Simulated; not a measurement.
# Relaxation around Mg on the Al site in AlN

Mg on the Al site in AlN, a crystal with space group P6₃mc: charge state −1, in a supercell of 72 atoms. The atoms were relaxed with PBE.

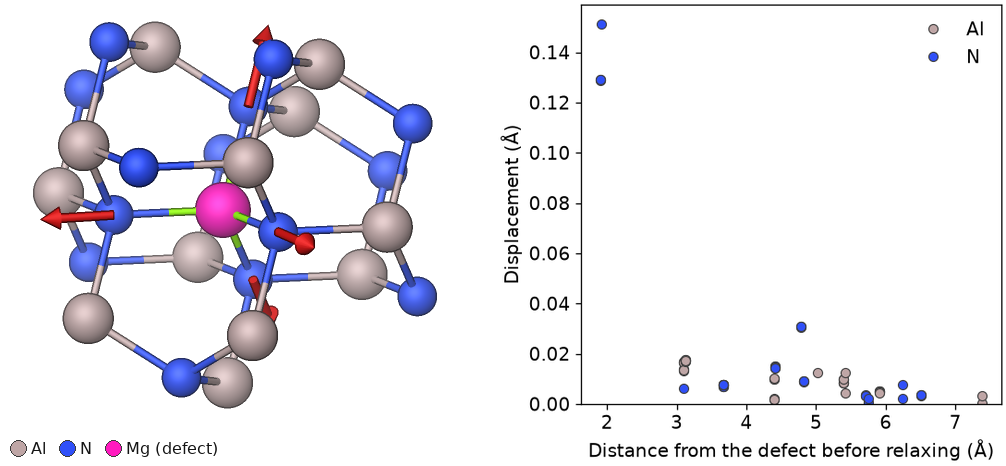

Left: the surroundings of the defect before relaxing, with arrows 10 times as long as the displacements. Right: how far each other atom moves.

The nearest neighbours of the Mg atom are four N. Their distance from it grows from 1.91 to 2.04 Å on average. The largest displacement of another atom is 0.15 Å; beyond 4.7 Å, half the shortest distance between a defect and its periodic image, no atom moves by more than 0.04 Å.

Run time: 19 s on 4 threads of Arm Neoverse V2, shared host (relaxation of atoms, PBE, MgAl35N36, 72 atoms, charge -1, k-mesh 1×1×1, cutoff 420 eV).
